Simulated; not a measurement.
# How the atoms sit in LuSe

LuSe (space group Fm3̄m, No. 225), a = 5.638 Å. This is the relaxed structure, by PBE.

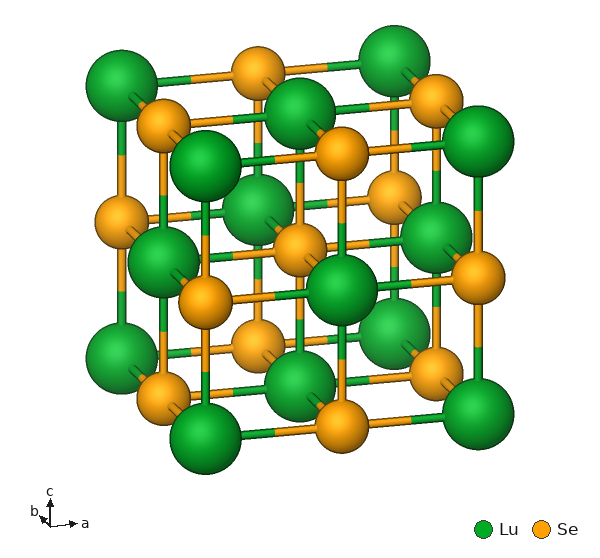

The picture shows more atoms than one cell owns: a corner is shared by eight cells, an edge by four and a face by two. That gives:

| element | place | drawn | share of each | atoms |
| --- | --- | --- | --- | --- |
| Lu | at a corner | 8 | 1/8 | 1 |
| Lu | on a face | 6 | 1/2 | 3 |
| Se | on an edge | 12 | 1/4 | 3 |
| Se | inside | 1 | 1 | 1 |

So the cell holds 4 Lu and 4 Se, which is four formula units of LuSe.

Its volume is 179.21 Å³ and the atoms in it weigh 1015.75 u, so the density is 1015.75 × 1.6605 / 179.21 = 9.41 g/cm³.

The structure is taken as given: this run doesn't tell whether it is the form that the compound takes at room conditions.

The run (cell relaxation, PBE, LuSe, 2 atoms, k-mesh 12×12×12, cutoff 420 eV) took 26 s on 1 thread of AMD EPYC 7R43 (Zen 3), shared host.
